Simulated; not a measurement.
# MoSi₂: zone-centre modes as displacements

MoSi₂ in the tetragonal space group I4/mmm, a = 3.190 Å and c = 7.821 Å. The arrows show how the atoms move in two of the vibrations at the zone centre; half a period later all arrows turn round. Modes computed with PBEsol by linear response, at the computed lattice constants.

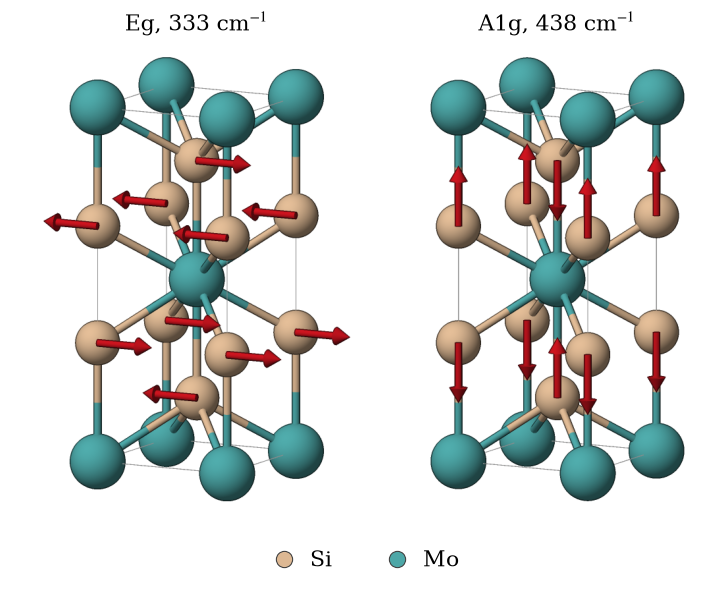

The Eg mode at 333 cm⁻¹ is twofold, so the motion can also point elsewhere; in it only Si atoms move. The A1g mode at 438 cm⁻¹: only Si atoms move.

Measured cost: 93 s on 4 threads of Arm Neoverse V1, shared host (DFPT phonons, PBEsol, Si2Mo, 3 atoms, k-mesh 20×20×20, cutoff 420 eV).
